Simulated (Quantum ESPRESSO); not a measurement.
# BAs, AlAs and GaAs: how the bands change down the column

BAs, AlAs and GaAs in one structure type (F4̄3m), each computed with PBE in Quantum ESPRESSO. They differ in one element alone, B, Al and Ga, which stand in one column of the periodic table. Each panel has its zero at its own valence-band top.

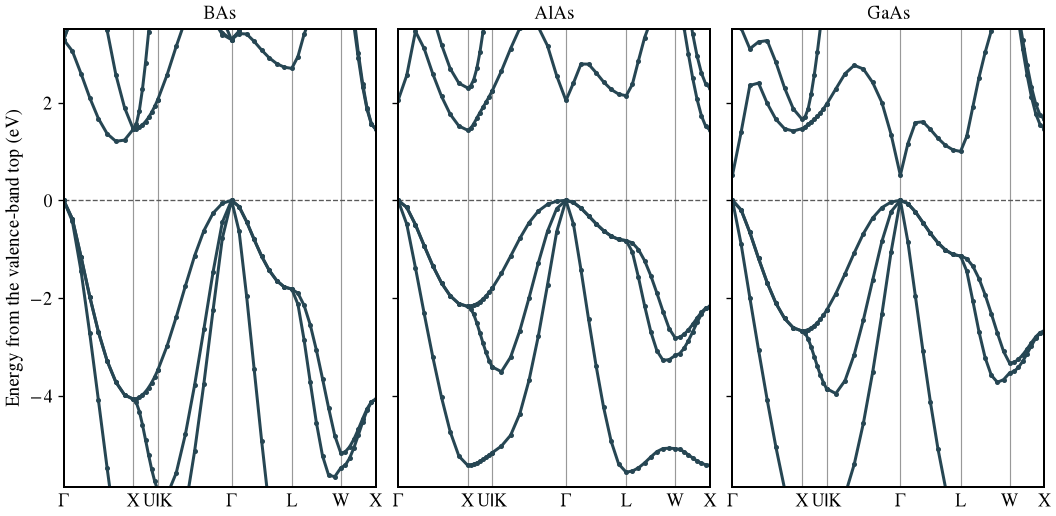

```
compound  a (Å)  gap on the path (eV)      kind  valence top                               conduction bottom
     BAs   4.78                  1.21  indirect            Γ  between X and Γ (about 25 % of the way from X)
    AlAs   5.66                  1.44  indirect            Γ                                               X
    GaAs   5.65                  0.51    direct            Γ                                               Γ
```

The gap doesn't follow the column: BAs has 1.21 eV, AlAs has 1.44 eV and GaAs has 0.51 eV. BAs is indirect, AlAs is indirect and GaAs is direct. Spin–orbit coupling is left out, which matters most for the heaviest of them.

Measured cost of this study's runs, whether or not they are used above (Quantum ESPRESSO's pw.x, PBE, 2 atoms, cutoff 76 Ry), on shared hosts:

| run | formula | k-mesh | hardware | wall time |
| --- | --- | --- | --- | --- |
| SCF | BAs | 8×8×8 | 4 MPI ranks of Arm Neoverse V1 | 4.4 s |
| bands at fixed density | BAs | – | 4 MPI ranks of Arm Neoverse V1 | 2.7 s |
| SCF | AlAs | 6×6×6 | 4 MPI ranks of Arm Neoverse V1 | 6 s |
| bands at fixed density | AlAs | – | 4 MPI ranks of Arm Neoverse V1 | 5 s |
| SCF | GaAs | 6×6×6 | 4 MPI ranks of Arm Neoverse N1 | 11 s |
| bands at fixed density | GaAs | – | 4 MPI ranks of Arm Neoverse N1 | 10 s |

Each time is that of one step. Some steps read the files of earlier runs, which need not all be listed here.

[This study's Quantum ESPRESSO runs used version 7.5.]
